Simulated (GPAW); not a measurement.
**CuCl (Nantokite): G0W0 on several meshes in GPAW**

How does the mesh move the gap of CuCl (Nantokite)?

Calculated with GPAW 26.7.0; PBE and many-body steps on it, plane waves.

The database entry behind the starting cell differs from later determinations by our own check (0.1 to 0.3 % short, probably kX units), so it need not match the best structure at ambient conditions.

**1. The starting structure**

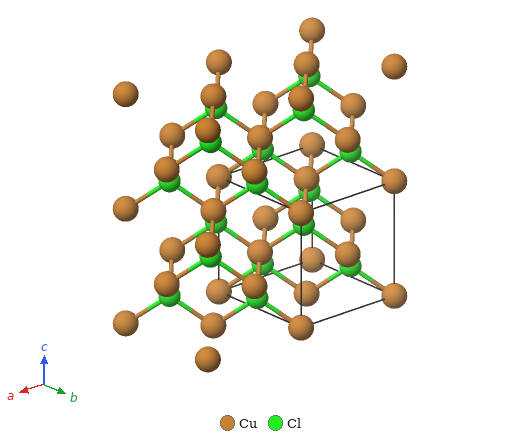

The cell as given, from a free direction (copper orange, chlorine green). 2×1×2 cells are drawn. This picture shows the conventional cell, with its axes. Bonds to atoms that aren't drawn are left out. Some periodic images of atoms are drawn too.

Coordinates:

```cif
data_structure
_symmetry_space_group_name_H-M 'P 1'
_symmetry_Int_Tables_number 1
_cell_length_a 3.8224
_cell_length_b 3.8224
_cell_length_c 3.8224
_cell_angle_alpha 60.000
_cell_angle_beta 60.000
_cell_angle_gamma 60.000
_cell_volume 39.49
loop_
_atom_site_label
_atom_site_type_symbol
_atom_site_fract_x
_atom_site_fract_y
_atom_site_fract_z
_atom_site_occupancy
Cu1 Cu 0.00000 0.00000 0.00000 1
Cl2 Cl 0.25000 0.25000 0.25000 1
```

The cell and positions come from the Crystallography Open Database and are kept as given unless a step says otherwise.

**2. Empty states on the mesh, 6×6×6 mesh, 597 bands**

This step: GPAW 26.7.0; DFT, PBE, plane waves, PAW.

The sums over transitions need many empty states on a uniform mesh; this step solves for them.

The input, run.py:

```python
import json
import numpy as np
from gpaw.mpi import world
from gpaw import GPAW

calc = GPAW('gs.gpw').fixed_density(kpts={'size': (6, 6, 6), 'gamma': True},
    parallel={'domain': 1, 'band': 1},
    txt='nscf.txt')
calc.diagonalize_full_hamiltonian(nbands=597)
calc.write('full.gpw', mode='all')
res = {}
kpts = calc.get_ibz_k_points()
res['kpts'] = kpts
res['eigenvalues'] = [calc.get_eigenvalues(kpt=k) for k in range(len(kpts))]
res['n_electrons'] = calc.get_number_of_electrons()

if world.rank == 0:
    with open('result.json', 'w') as f:
        json.dump(res, f, default=lambda x: x.tolist())
```

The run is started by

```
$ mpirun -n 8 gpaw python run.py
```

Numbers of over 12 decimals in the logs are rounded to 6 here.

What it wrote:

```text
Diagonalizing LCAO Hamiltonian
Converting LCAO to pw mode
convergence criteria:
- Maximum integral of absolute [eigenst]ate change: 4e-08 eV^2 / valence electron
maximum number of iterations: 100

SCF iterations
|iter     |     time |      energy | eigst |  dens |
|iter:   1|  |             | +1.18 |       |
|iter:   2|  |             | -0.15 |       |
|iter:   3|  |             | -1.24 |       |
[...]
|iter:   8|  |             | -5.87 |       |
|iter:   9|  |             | -6.86 |       |
|iter:  10|  |             | -7.63c|       |
SCF steps: 10
  __  _  _
 | _ |_)|_||  |
 |__||  | ||/\| - 26.7.0

Input parameters:
  mode=PW(ecut=600.0),
  convergence={'density': 1e-06, 'bands': -3},
  gpts=array([24, 24, 24]),
  kpts=MonkhorstPack(size=(6, 6, 6), gamma=True),
  maxiter=100,
  nbands=16,
  occupations=Occupations(name='fermi-dirac', width=0.001, fixmagmom=False),
  parallel={'domain': 1, 'band': 1},
  xc=XC(name='PBE')
Matrix size: 1363x1363
# Writing to full.gpw (mode='all')
  [... matrices ...]

timing:  # [seconds]
  Total: 4.171  # ━━━━━━━━━━━━━━━━━━━━━━━━━━━━━━━━━━━━━━━━━━━━━━━━━━━━━━━━━━━
```

It took 8.2 s on 8 MPI ranks of Intel Xeon 6975P-C (Granite Rapids), shared host; peak memory 2.6 GiB; 63 s of CPU time.

This step gave:

```yaml
gap: 0.5426 eV
k_of_the_valence_top: 0, 0, 0
k_of_the_conduction_bottom: 0, 0, 0
least_direct_gap: 0.5426 eV
k_points_computed: 16
lowest_point_of_the_top_converged_band_above_the_valence_top: 338.9758 eV
```

On this mesh the gap is 0.543 eV.

**3. 6×6×6**

Now the one-shot GW correction: screening in the RPA, then the self-energy of the levels asked for.

This step: G0W0 on PBE, plane waves, PAW.

The input, run.py:

```python
import json
import numpy as np
from gpaw.mpi import world
from gpaw.response.g0w0 import G0W0

gw = G0W0('full.gpw',
    filename='gw',
    kpts=[0],
    bands=(7, 11),
    ecut=210,
    nbands=272,
    integrate_gamma='WS',
    ppa=True)
gw.calculate()
res = {mode: {k: v for k, v in r.items() if k != 'sigma_eskwn'}
       for mode, r in gw.all_results.items()}

if world.rank == 0:
    with open('result.json', 'w') as f:
        json.dump(res, f, default=lambda x: x.tolist())
```

The run is started by

```
$ mpirun -n 8 gpaw python run.py
```

What it wrote:

```text
Using integrator: PointIntegrator
FrequencyGridDescriptor(from 0.000+0.000j to 0.000+27.211j eV, 2 points)
Nonperiodic BCs:  [False False False]
Using integrator: PointIntegrator
FrequencyGridDescriptor(from 0.000+0.000j to 0.000+27.211j eV, 2 points)
Nonperiodic BCs:  [False False False]
  ___  _ _ _
 |   || | | |
 | | || | | |
 |__ ||_____|
 |___|

BZ k-points: Symmetries present (total): 24

  [... matrices ...]
216 k-points: 6 x 6 x 6 Monkhorst-Pack grid + [1/12,1/12,1/12]
16 k-points in the irreducible part of the Brillouin zone
       k-points in crystal coordinates                weights
   0:     0.00000000    0.00000000    0.00000000          1/216
   1:     0.16666667    0.16666667    0.00000000          6/216
   2:     0.16666667    0.16666667    0.16666667          8/216
   3:     0.33333333    0.16666667    0.16666667         12/216
   4:     0.33333333    0.33333333   -0.33333333         12/216
   5:     0.33333333    0.33333333    0.00000000          6/216
   6:     0.33333333    0.33333333    0.16666667         24/216
   7:     0.33333333    0.33333333    0.33333333          8/216
   8:     0.50000000    0.33333333   -0.33333333         24/216
   9:     0.50000000    0.33333333   -0.16666667         12/216
          ...
  15:     0.50000000    0.50000000    0.50000000          4/216

Distributing spins, k-points and bands (1 x 1 x 4) over 8 processes
Number of blocks: 1

Quasi particle states:
k-points (IBZ indices): [0]
Band range: (7, 11)
  [... matrices ...]
Computational parameters:
Plane wave cut-off: 210 eV
Number of bands: 272
Coulomb cutoff: None
Broadening: 0.1 eV

fxc modes: GW
Kernel: RPA
Using Godby-Needs plasmon-pole approximation:
  Fitting energy: i*E0, E0 = 1.000 Hartree
Summing all q:

Calculating screened Coulomb potential
No Coulomb truncation
FrequencyGridDescriptor(from 0.000+0.000j to 0.000+27.211j eV, 2 points)
Removing empty qpoint cache files...

Calculating chi0 body with:
    Ground state adapter containing:
    Number of spins: 1
    Number of kpoints: 216
    Number of irreducible kpoints: 16
    Number of completely occupied states: 9
    Number of partially occupied states: 9
    Occupied states memory: 1.8984375 M / cpu

    Linear response parametrization:
    q_c: [1.3877787807814457e-17, 1.3877787807814457e-17, 1.3877787807814457e-17]
    Number of frequency points: 2
    Planewave cutoff: 210.0
    Number of bands: 272
    Number of planewaves: 283
    Broadening (eta): 1e-06
    comm.size: 8
    kncomm.size: 8
    blockcomm.size: 1

    Memory estimate of potentially large arrays:
        chi0_wGG: 2.444122 M / cpu
Integrating chi0 body.

Symmetries of q_c:
    Direct symmetries (Uq -> q): 24
    Indirect symmetries (TUq -> q): 24
In total 48 allowed symmetries.

  [... matrices ...]
16 groups of equivalent kpoints. 92.592593% reduction.

Integral kind: response function
Integrating chi0 head and wings.

Symmetries of q_c:
    Direct symmetries (Uq -> q): 24
    Indirect symmetries (TUq -> q): 24
In total 48 allowed symmetries.

  [... matrices ...]
16 groups of equivalent kpoints. 92.592593% reduction.

Integral kind: response function wings

Calculating chi0 body with:
    Ground state adapter containing:
    Number of spins: 1
    Number of kpoints: 216
    Number of irreducible kpoints: 16
    Number of completely occupied states: 9
    Number of partially occupied states: 9
[... the further q-points ...]

Results:
f:      Occupation numbers
eps:     KS-eigenvalues [eV]
vxc:     KS vxc [eV]
exx:     Exact exchange [eV]
sigma:   Self-energies [eV]
dsigma:  Self-energy derivatives
Z:       Renormalization factors
qp:      QP-energies [eV]

k-point 0 (0): (0.000, 0.000, 0.000)                GW
band       f     eps     vxc     exx   sigma  dsigma       Z      qp
                                                                   GW
   7   1.000   4.357 -34.315 -42.094   6.775  -0.371   0.730   3.625
   8   1.000   4.357 -34.315 -42.094   6.775  -0.371   0.730   3.625
   9   0.000   4.899 -11.742  -7.470  -4.014  -0.221   0.819   5.111
  10   0.000  11.005 -11.809  -6.533  -4.573  -0.234   0.810  11.574
```

Run time: 3.7 min. Hardware: 8 MPI ranks; peak memory 2.8 GiB.

This step gave:

```yaml
g0w0_gap_on_the_points_computed: 1.486 eV
least_direct_g0w0_gap_on_the_computed_points: 1.486 eV
z_at_the_valence_top: 0.7296
z_at_the_conduction_bottom: 0.8192
starting_gap_on_the_mesh: 0.5426 eV
k_of_the_valence_top: 0, 0, 0
k_of_the_conduction_bottom: 0, 0, 0
```

The gap on the mesh goes from 0.54 eV to 1.49 eV, a correction of +0.94 eV.

**4. Empty states on the mesh, 4×4×4 mesh, 282 bands**

This step: DFT, PBE, plane waves, PAW.

The input, run.py:

```python
import json
import numpy as np
from gpaw.mpi import world
from gpaw import GPAW

calc = GPAW('gs.gpw').fixed_density(kpts={'size': (4, 4, 4), 'gamma': True},
    parallel={'domain': 1, 'band': 1},
    txt='nscf.txt')
calc.diagonalize_full_hamiltonian(nbands=282)
calc.write('full.gpw', mode='all')
res = {}
kpts = calc.get_ibz_k_points()
res['kpts'] = kpts
res['eigenvalues'] = [calc.get_eigenvalues(kpt=k) for k in range(len(kpts))]
res['n_electrons'] = calc.get_number_of_electrons()

if world.rank == 0:
    with open('result.json', 'w') as f:
        json.dump(res, f, default=lambda x: x.tolist())
```

The run is started by

```
$ mpirun -n 8 gpaw python run.py
```

What it wrote:

```text
Diagonalizing LCAO Hamiltonian
Converting LCAO to pw mode
convergence criteria:
- Maximum integral of absolute [eigenst]ate change: 4e-08 eV^2 / valence electron
maximum number of iterations: 100

SCF iterations
|iter     |     time |      energy | eigst |  dens |
|iter:   1|  |             | +1.18 |       |
|iter:   2|  |             | -0.20 |       |
|iter:   3|  |             | -1.29 |       |
[...]
|iter:   8|  |             | -6.50 |       |
|iter:   9|  |             | -7.33 |       |
|iter:  10|  |             | -8.10c|       |
SCF steps: 10
  __  _  _
 | _ |_)|_||  |
 |__||  | ||/\| - 26.7.0

Input parameters:
  mode=PW(ecut=600.0),
  convergence={'density': 1e-06, 'bands': -3},
  gpts=array([24, 24, 24]),
  kpts=MonkhorstPack(size=(4, 4, 4), gamma=True),
  maxiter=100,
  nbands=16,
  occupations=Occupations(name='fermi-dirac', width=0.001, fixmagmom=False),
  parallel={'domain': 1, 'band': 1},
  xc=XC(name='PBE')
Matrix size: 1363x1363
# Writing to full.gpw (mode='all')
  [... matrices ...]

timing:  # [seconds]
  Total: 1.448  # ━━━━━━━━━━━━━━━━━━━━━━━━━━━━━━━━━━━━━━━━━━━━━━━━━━━━━━━━━━━
```

Elapsed: 4.9 s, on 8 MPI ranks; peak memory 2.2 GiB.

Numbers from this step:

| Quantity | Value |
| --- | --- |
| gap | 0.5426 eV |
| k of the valence top | 0, 0, 0 |
| k of the conduction bottom | 0, 0, 0 |
| least direct gap | 0.5426 eV |
| k points computed | 8 |
| lowest point of the top converged band, above the valence top | 197.3636 eV |

On this mesh the gap is 0.543 eV.

**5. 4×4×4**

This step: G0W0 on PBE, plane waves, PAW.

The input, run.py:

```python
import json
import numpy as np
from gpaw.mpi import world
from gpaw.response.g0w0 import G0W0

gw = G0W0('full.gpw',
    filename='gw',
    kpts=[0],
    bands=(7, 11),
    ecut=210,
    nbands=272,
    integrate_gamma='WS',
    ppa=True)
gw.calculate()
res = {mode: {k: v for k, v in r.items() if k != 'sigma_eskwn'}
       for mode, r in gw.all_results.items()}

if world.rank == 0:
    with open('result.json', 'w') as f:
        json.dump(res, f, default=lambda x: x.tolist())
```

The run is started by

```
$ mpirun -n 8 gpaw python run.py
```

What it wrote:

```text
Using integrator: PointIntegrator
FrequencyGridDescriptor(from 0.000+0.000j to 0.000+27.211j eV, 2 points)
Nonperiodic BCs:  [False False False]
Using integrator: PointIntegrator
FrequencyGridDescriptor(from 0.000+0.000j to 0.000+27.211j eV, 2 points)
Nonperiodic BCs:  [False False False]
  ___  _ _ _
 |   || | | |
 | | || | | |
 |__ ||_____|
 |___|

BZ k-points: Symmetries present (total): 24

  [... matrices ...]
64 k-points: 4 x 4 x 4 Monkhorst-Pack grid + [1/8,1/8,1/8]
8 k-points in the irreducible part of the Brillouin zone
       k-points in crystal coordinates                weights
   0:     0.00000000    0.00000000    0.00000000          1/64
   1:     0.25000000    0.25000000    0.00000000          6/64
   2:     0.25000000    0.25000000    0.25000000          8/64
[...]
6:     0.50000000    0.50000000    0.25000000         24/64
   7:     0.50000000    0.50000000    0.50000000          4/64

Distributing spins, k-points and bands (1 x 1 x 4) over 8 processes
Number of blocks: 1

Quasi particle states:
k-points (IBZ indices): [0]
Band range: (7, 11)
  [... matrices ...]
Computational parameters:
Plane wave cut-off: 210 eV
Number of bands: 272
Coulomb cutoff: None
Broadening: 0.1 eV

fxc modes: GW
Kernel: RPA
Using Godby-Needs plasmon-pole approximation:
  Fitting energy: i*E0, E0 = 1.000 Hartree
Summing all q:

Calculating screened Coulomb potential
No Coulomb truncation
FrequencyGridDescriptor(from 0.000+0.000j to 0.000+27.211j eV, 2 points)
Removing empty qpoint cache files...

Calculating chi0 body with:
    Ground state adapter containing:
    Number of spins: 1
    Number of kpoints: 64
    Number of irreducible kpoints: 8
    Number of completely occupied states: 9
    Number of partially occupied states: 9
    Occupied states memory: 1.8984375 M / cpu

    Linear response parametrization:
    q_c: [0.0, 0.0, 0.0]
    Number of frequency points: 2
    Planewave cutoff: 210.0
    Number of bands: 272
    Number of planewaves: 283
    Broadening (eta): 1e-06
    comm.size: 8
    kncomm.size: 8
    blockcomm.size: 1

    Memory estimate of potentially large arrays:
        chi0_wGG: 2.444122 M / cpu
Integrating chi0 body.

Symmetries of q_c:
    Direct symmetries (Uq -> q): 24
    Indirect symmetries (TUq -> q): 24
In total 48 allowed symmetries.

  [... matrices ...]
8 groups of equivalent kpoints. 87.5% reduction.

Integral kind: response function
Integrating chi0 head and wings.

Symmetries of q_c:
    Direct symmetries (Uq -> q): 24
    Indirect symmetries (TUq -> q): 24
In total 48 allowed symmetries.

  [... matrices ...]
8 groups of equivalent kpoints. 87.5% reduction.

Integral kind: response function wings

Calculating chi0 body with:
    Ground state adapter containing:
    Number of spins: 1
    Number of kpoints: 64
    Number of irreducible kpoints: 8
    Number of completely occupied states: 9
    Number of partially occupied states: 9
    Occupied states memory: 1.8984375 M / cpu

    Linear response parametrization:
[... the further q-points ...]

Results:
f:      Occupation numbers
eps:     KS-eigenvalues [eV]
vxc:     KS vxc [eV]
exx:     Exact exchange [eV]
sigma:   Self-energies [eV]
dsigma:  Self-energy derivatives
Z:       Renormalization factors
qp:      QP-energies [eV]

k-point 0 (0): (0.000, 0.000, 0.000)                GW
band       f     eps     vxc     exx   sigma  dsigma       Z      qp
                                                                   GW
   7   1.000   4.357 -34.315 -42.156   6.899  -0.381   0.724   3.675
   8   1.000   4.357 -34.315 -42.156   6.899  -0.381   0.724   3.675
   9   0.000   4.899 -11.742  -7.320  -4.222  -0.232   0.812   5.061
  10   0.000  11.005 -11.809  -6.523  -4.671  -0.242   0.805  11.500
```

It took 54 s on 8 MPI ranks; peak memory 2.5 GiB; 7.2 min of CPU time.

Numbers from this step:

- G0W0 gap on the points computed: 1.387 eV
- least direct G0W0 gap on the computed points: 1.387 eV
- Z at the valence top: 0.7243
- Z at the conduction bottom: 0.8120
- starting gap on the mesh: 0.5426 eV
- k of the valence top: 0, 0, 0
- k of the conduction bottom: 0, 0, 0

Against G0W0 in GPAW (6×6×6 mesh, 272 bands, screening to 210 eV, Godby-Needs plasmon pole), the gap moves by −0.099 eV.

**6. The runs together**

Times are wall times on 8 MPI ranks of Intel Xeon 6975P-C (Granite Rapids), shared host, good to a factor of about two.

```tsv
run	mesh	bands	screening cutoff (eV)	DFT gap (eV)	gap on the mesh (eV)	direct (eV)	time
6×6×6	6×6×6	272	210	0.543	1.486	1.486	3.7 min
4×4×4	4×4×4	272	210	0.543	1.387	1.387	54 s
```

**7. What came out**

```
6×6×6        : 1.486 eV
4×4×4        : 1.387 eV
known limits : not at the basis limit; d shell near the gap, gap tends to lie low; coarse k mesh
```

4×4×4: −0.099 eV against 6×6×6. Bands and cutoff are finite, so the gap is not at the basis limit. The miss can reach some tenths of an eV and take either sign; the mesh is an error of its own. These stock PAW sets were not made for GW. In the G0W0 runs levels were corrected at 1 k point alone, so a gap called «on the mesh» is the least over those, and an edge elsewhere would be missed. The 6×6×6 mesh is coarse for this cell, which bears on the long-range parts of exchange and screening. A d shell, filled or nearly so, lies near the gap. One-shot GW converges very slowly in bands there, not always from below, and on a semilocal start the gap tends to come out low; starts rich in exact exchange can overshoot instead.

[Paths, hosts, dates, memory and timing lines, banners, echoed tables and standing remarks are left out of the program output.]

[Logs are printed without paths, hosts, clocks, repeated set-up lines and the standing remarks that a program may print on its own settings, such as how far it seeks lower states.]

[Runs of the session that timed out or met a known fault of the program may be left out.]

[Hosts, paths, dates, database ids (printed as entryN), source tags and the programs' standing remarks are cut or masked in the printed files.]
